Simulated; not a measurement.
# C on a Al(001) slab cut from the P6_3/mmc phase: a line through an energy map, part 2 of 2

Aim: follow the energy of C on a Al(001) slab cut from the P6_3/mmc phase (9 atoms of substrate and one adsorbate in a 1 × 1 cell) along one coordinate, height of C10 above the plane of Al9, with the other held at position of C10 along the long diagonal of the hexagonal surface cell, from above Al9 = 2.20 Å.

DFT PBE, scalar-relativistic, plane waves, PAW. Earlier steps stand in the parts before.

## (6) Point (2.20 Å, 2.13 Å)

Contents of input.yaml:

```yaml
crystal:
  lattice:
    - [2.8535431553, 0.0, 0.0]
    - [-1.4267715776, 2.4712408633, 0.0]
    - [0.0, 0.0, 35.7605581613]
  atoms:
    - { symbol: Al, position: [0.3333333333, 0.6666666667, 0.1118550774] }
    - { symbol: Al, position: [0.0, 0.0, 0.1774403133] }
    - { symbol: Al, position: [0.6666666667, 0.3333333333, 0.2430255492] }
    - { symbol: Al, position: [0.0, 0.0, 0.3086107852] }
    - { symbol: Al, position: [0.3333333333, 0.6666666667, 0.3736276285] }
    - { symbol: Al, position: [0.0, 0.0, 0.4386134276] }
    - { symbol: Al, position: [0.6666666667, 0.3333333333, 0.5047341701] }
    - { symbol: Al, position: [0.0, 0.0, 0.5701287275] }
    - { symbol: Al, position: [0.3333333333, 0.6666666667, 0.6364709985] }
    - { symbol: C, position: [0.7777777778, 0.2222222222, 0.6960338272], spin: 2.0 }
basis:
  ecutwfc: 420
kpoints:
  mp_grid: { grid: [9, 9, 1] }
hamiltonian:
  xc: pbe
  pseudopotentials: { kind: paw, paw: { folder: soft_1 } }
scf:
  occupations: { method: gaussian, width: 0.1 }
output:
  forces: true
  eigenvalues: true
  populations: true
magnetization:
  spin_polarized: true
efield:
  axis: 3
  dipole_correction: true
  ramp_width: 0.04
```

On the command line:

```console
$ dft run input.yaml --threads 1 --pin off --max-ram 3072MiB --backend cpu --events-out ev --progress --plain --runs-dir out
```

What it wrote, cut to the lines that bear on the results:

```text
Warning: RAYON_NUM_THREADS=1 ignored (pool sized by the plan → 1); use --threads N
[...]
Pseudopotentials: kind: paw
Pseudopotential: Al, paw, valence charge 3, recommended cutoff 420 eV (normal), <dir>
Pseudopotential: C, paw, valence charge 4, recommended cutoff 420 eV (normal), <dir>
Functional definition: PBE
[...]
Crystal: 10 atoms, lattice volume = 252.176 Å³
Basis set: ecut = 420 eV, 4955 PW (Γ), exchange–correlation on 40×40×480 points (8 copies of the dense FFT grid, shifted against one another)
Bands: 27, of which v1, the nominal top of the filled ones, is band 16 counted from 1 (15 counted from 0)
Symmetry: 2 space group operations
k-points: 25 of 81 (time reversal used)
[...]
Starting moments: Σ|m| = 2 μB on 1 of 10 sites
[...]
SCF iter   1: F=—  HF=-5082.640622 eV  |F-HF|=—  |Δ(HF+E_count)|=         —  Δρ=1.68e-2 (↑1.68e-2 ↓1.27e-2)  dr2=1.14e1  dr2_m=2.81e-1  M=0.973 μB ∫|m|=1.241 μB  β_m=0.30  ethr=3.10e-3  p=0.000 e·Å  D=1.49e-8 V/Å  ΔV_dip=-0.00 eV  dr2_dipole=7.78e-2  V_vac-E_F(+/−)=6.83/6.83 eV  [...]
WARN: the starting moments were not kept: the SCF closed with an absolute magnetisation of 8.6e-6 μB, where they sum to 2 μB in size (1 site). That is at most 0.1 of that sum. Measured as dr2_m measures the in/out step, that magnetisation stands 7.5e-12 eV from none, at or under the [...]
Work function:   Φ+ = 6.5444 eV   Φ− = 4.0419 eV
Levels:          The Fermi level and band energies are counted from a zero that moves with the ramp; work functions are not
[...]
--- Forces (eV/Å), atoms counted from 1 ---
  atom   1  Al    -0.00015086     0.00008710    -0.07514032
  atom   2  Al    -0.00710497     0.00410206     0.05055926
  atom   3  Al     0.01220757    -0.00704804    -0.01486585
  atom   4  Al    -0.00537048     0.00310065    -0.00831652
  atom   5  Al    -0.00165121     0.00095332     0.03290506
  atom   6  Al     0.00154139    -0.00088992     0.10566820
  atom   7  Al    -0.02182439     0.01260032    -0.16459420
  atom   8  Al     0.07775843    -0.04489385     0.21330450
[...]
--- Band table (eV; the first three rows and the last of 50) ---
[... band rows left out ...]
[...]
--- Löwdin populations: 10 sites ---
  site symbol       q [e]    m [muB]
     0     Al      2.9516    -0.0000
     1     Al      2.9373    -0.0000
     2     Al      2.9822     0.0000
     3     Al      2.9372    -0.0000
     4     Al      2.9641     0.0000
     5     Al      2.9479    -0.0000
     6     Al      2.9661    -0.0000
     7     Al      2.9657     0.0000
     8     Al      2.7641     0.0000
     9      C      4.1594    -0.0000
  spilling = 0.013690 (of n_electrons = 31.000000)
```

Wall time 82 s (1 thread of Arm Neoverse V1, shared host); peak memory 0.56 GiB.

Read from this run: work function 6.54 eV (top face), 4.04 eV (bottom face); dipole along +c -0.098 e·Å per cell.

## (7) Point (2.20 Å, 3.03 Å)

Changes to input.yaml since step 6:

```diff
@@ -15,3 +15,3 @@
     - { symbol: Al, position: [0.3333333333, 0.6666666667, 0.6364709985] }
-    - { symbol: C, position: [0.7777777778, 0.2222222222, 0.6960338272], spin: 2.0 }
+    - { symbol: C, position: [0.7777777778, 0.2222222222, 0.7212012196], spin: 2.0 }
 basis:
@@ -29,2 +29,6 @@
   populations: true
+  write_density: true
+  write_potential: true
+  elf: true
+  volumetric_format: npy
 magnetization:
```

On the command line:

```console
$ dft run input.yaml --threads 1 --pin off --max-ram 3072MiB --backend cpu --events-out ev --progress --plain --runs-dir out
```

What it wrote, cut to the lines that bear on the results:

```text
Warning: RAYON_NUM_THREADS=1 ignored (pool sized by the plan → 1); use --threads N
[...]
[... 4 set-up lines as earlier in the session ...]
[...]
Crystal: 10 atoms, lattice volume = 252.176 Å³
Basis set: ecut = 420 eV, 4955 PW (Γ), exchange–correlation on 40×40×480 points (8 copies of the dense FFT grid, shifted against one another)
Bands: 27, of which v1, the nominal top of the filled ones, is band 16 counted from 1 (15 counted from 0)
[... 1 set-up line as earlier in the session ...]
k-points: 25 of 81 (time reversal used)
[...]
Starting moments: Σ|m| = 2 μB on 1 of 10 sites
[...]
SCF iter   1: F=—  HF=-5081.964390 eV  |F-HF|=—  |Δ(HF+E_count)|=         —  Δρ=2.10e-2 (↑2.10e-2 ↓1.01e-2)  dr2=5.24e1  dr2_m=2.21e-1  M=1.224 μB ∫|m|=1.344 μB  β_m=0.30  ethr=3.10e-3  p=-0.000 e·Å  D=-4.08e-8 V/Å  ΔV_dip=0.00 eV  dr2_dipole=1.94e1  V_vac-E_F(+/−)=6.68/6.68 eV  ⟨swp⟩=9.8 [...]
WARN: The output density's exchange-correlation potential varies sharply where the density is thin. Do not read a vacuum level from v_tot or v_xc, or from such a field of the output density. On a cell that repeats whose density bears no net charge and no dipole along the vacuum's axis use [...]
Work function:   Φ+ = 6.1125 eV   Φ− = 4.0947 eV
Levels:          The Fermi level and band energies are counted from a zero that moves with the ramp; work functions are not
[...]
--- Forces (eV/Å), atoms counted from 1 ---
  atom   1  Al     0.00023201    -0.00013395    -0.09550899
  atom   2  Al    -0.00238281     0.00137571     0.04309268
  atom   3  Al     0.00375760    -0.00216945     0.00468444
  atom   4  Al    -0.00152746     0.00088188    -0.04791070
  atom   5  Al     0.00046078    -0.00026603     0.01754654
  atom   6  Al     0.00518257    -0.00299216     0.13898820
  atom   7  Al    -0.01313456     0.00758324    -0.12954323
  atom   8  Al     0.01966684    -0.01135465     0.03634067
[...]
--- Band table (eV; the first three rows and the last of 50) ---
[... band rows left out ...]
[...]
--- Löwdin populations: 10 sites ---
  site symbol       q [e]    m [muB]
     0     Al      2.9499    -0.0060
     1     Al      2.9405    -0.0049
     2     Al      2.9817    -0.0069
     3     Al      2.9349    -0.0091
     4     Al      2.9669    -0.0041
     5     Al      2.9402    -0.0032
     6     Al      2.9770     0.0024
     7     Al      2.9454     0.0088
     8     Al      2.8822    -0.0259
     9      C      4.0650     0.5368
  spilling = 0.013428 (of n_electrons = 31.000000)
```

Run time: 97 s. Hardware: 1 thread of Arm Neoverse V1, shared host; peak memory 0.56 GiB.

From the log: work function 6.11 eV (top face), 4.09 eV (bottom face); dipole along +c -0.079 e·Å per cell.

Site by site:

```
atom  moment in the atom's sphere (μB)  Löwdin electrons
 Al1                              0.00              2.95
 Al2                              0.00              2.94
 Al3                              0.00              2.98
 Al4                              0.00              2.93
 Al5                              0.00              2.97
 Al6                              0.00              2.94
 Al7                              0.00              2.98
 Al8                              0.00              2.95
 Al9                             -0.01              2.88
 C10                              0.44              4.06
```

The Löwdin counts miss 0.42 of the 31 electrons, which the atomic orbitals do not span, so they are no charges.

The maps below are laid out on this run's own conventional cell (a, b, c = 4.942, 2.854, 35.761 Å).

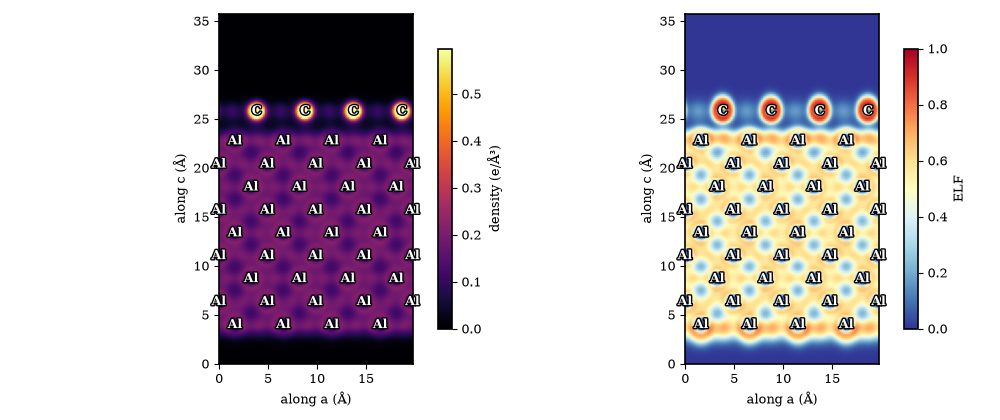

Density (left) and ELF (right) in a lattice plane of the grid's cell (edges 4.94 and 35.76 Å, at 0.000 of the third edge), which holds Al and C. Only atoms in the plane are labelled; the density scale stops at 0.60 e/Å³. Both are smooth fields of the valence electrons: close to the nuclei they are not physical.

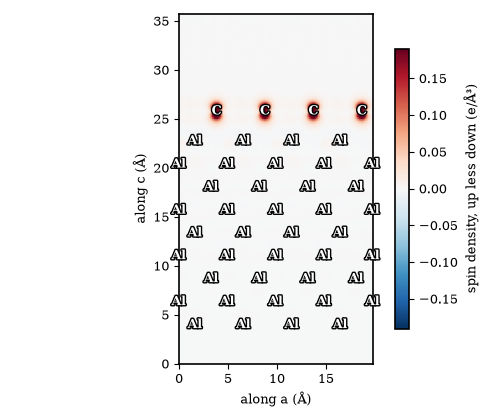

Spin density in a lattice plane of the grid's cell (edges 4.94 and 35.76 Å, at 0.000 of the third edge), which holds Al and C.

Outside the cores ELF peaks at 0.90 in the shell around C, 0.6 Å from C; 0.76 beside Al, off the lines to its neighbours, 1.1 Å from Al; 0.74 on the Al–Al line, 1.1 Å from Al.

## (8) Grid point (2.20 Å, 3.73 Å)

Changes to input.yaml since step 7:

```diff
@@ -15,3 +15,3 @@
     - { symbol: Al, position: [0.3333333333, 0.6666666667, 0.6364709985] }
-    - { symbol: C, position: [0.7777777778, 0.2222222222, 0.7212012196], spin: 2.0 }
+    - { symbol: C, position: [0.7777777778, 0.2222222222, 0.7407758582], spin: 2.0 }
 basis:
@@ -29,6 +29,2 @@
   populations: true
-  write_density: true
-  write_potential: true
-  elf: true
-  volumetric_format: npy
 magnetization:
```

On the command line:

```console
$ dft run input.yaml --threads 1 --pin off --max-ram 3072MiB --backend cpu --events-out ev --progress --plain --runs-dir out
```

What it wrote, cut to the lines that bear on the results:

```text
[...]
SCF converged after 25 iterations
Magnetization: 0.4674 μB (15.7337 up, 15.2663 down)
Absolute magnetization: 0.5641 μB (∫|ρ↑−ρ↓|, with the PAW one-centre terms)
Spin contamination: 0.1351 ħ² per cell (⟨S²⟩ above its minimum at these occupations)
[...]
Free energy (F): -5081.050949 eV
[...]
E sigma→0 (E₀):  -5081.038155 eV
Entropy (-TS):   -0.025588 eV (-2.559 meV/atom)
Fermi energy:    3.012003 eV
Dipole field:    D = -0.054224 V/Å  (p = -0.075567 e·Å, saw-weighted, corrected)
Work function:   Φ+ = 6.0720 eV   Φ− = 4.1329 eV
Levels:          The Fermi level and band energies are counted from a zero that moves with the ramp; work functions are not
[...]
--- Forces (eV/Å), atoms counted from 1 ---
  atom   1  Al     0.00009001    -0.00005197    -0.12513634
  atom   2  Al    -0.00025453     0.00014695     0.03872166
  atom   3  Al     0.00114929    -0.00066354     0.01900086
  atom   4  Al    -0.00082997     0.00047918    -0.04768951
  atom   5  Al     0.00005131    -0.00002962     0.00223632
  atom   6  Al     0.00147777    -0.00085319     0.11738070
  atom   7  Al    -0.00356234     0.00205672    -0.10674267
  atom   8  Al     0.00341013    -0.00196884     0.02937119
[...]
--- Band table (eV; the first three rows and the last of 50) ---
[... band rows left out ...]
[...]
--- Löwdin populations: 10 sites ---
  site symbol       q [e]    m [muB]
     0     Al      2.9491    -0.0049
     1     Al      2.9411    -0.0032
     2     Al      2.9818    -0.0036
     3     Al      2.9362    -0.0052
     4     Al      2.9657    -0.0036
     5     Al      2.9392    -0.0033
     6     Al      2.9801    -0.0017
     7     Al      2.9409    -0.0020
     8     Al      2.9106    -0.0194
     9      C      4.0379     0.5144
  spilling = 0.013467 (of n_electrons = 31.000000)
```

Wall time 83 s (1 thread of Arm Neoverse V1, shared host); peak memory 0.58 GiB.

This gives work function 6.07 eV (top face), 4.13 eV (bottom face); dipole along +c -0.076 e·Å per cell.

## (9) The line in numbers

This closing draws on all 2 parts.

```
height of C10 above the plane of Al9 (Å)  step  energy (eV)  slope (eV per Å)  magnetic moment (μB per cell)  work function of the top face (eV)  dipole moment (e·Å)
                                    1.02     3         0.34             −2.45                           0.00                                7.00               −0.114
                                    1.39     4         0.00              0.43                           0.00                                7.08               −0.118
                                    1.76     5         0.43              1.75                           0.00                                6.88               −0.110
                                    2.13     6         1.16              2.09                           0.00                                6.54               −0.098
                                    2.53     –         1.88              1.43                           0.37                                6.20               −0.084
                                    3.03     7         2.40              0.72                           0.49                                6.11               −0.079
                                    3.73     8         2.71              0.24                           0.47                                6.07               −0.076
```

Energies count from the lowest point of the line. Rows without a step come from runs not printed here or follow by symmetry. Slopes come from the forces (and the stress, where the cell changes), not from differences of energies.

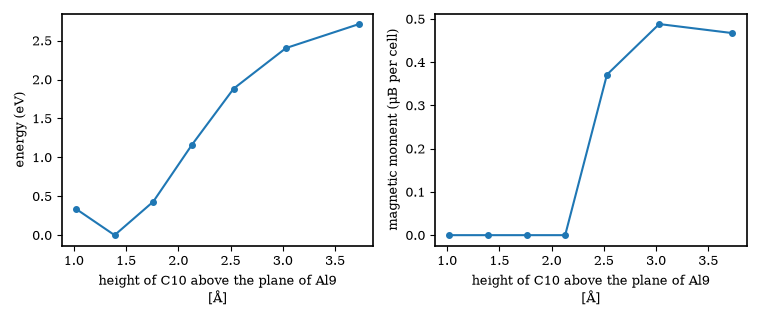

Energy and magnetic moment along the line.

What this shows: The lowest point computed on the line is at 1.39 Å. The highest point computed, at 3.73 Å, lies 2.71 eV above the lowest. This is one cut through a surface in two coordinates; the map's lowest point lies off it. The host is rigid and the atom is kept to this plane, so wells and barriers of the map are not those of diffusion.
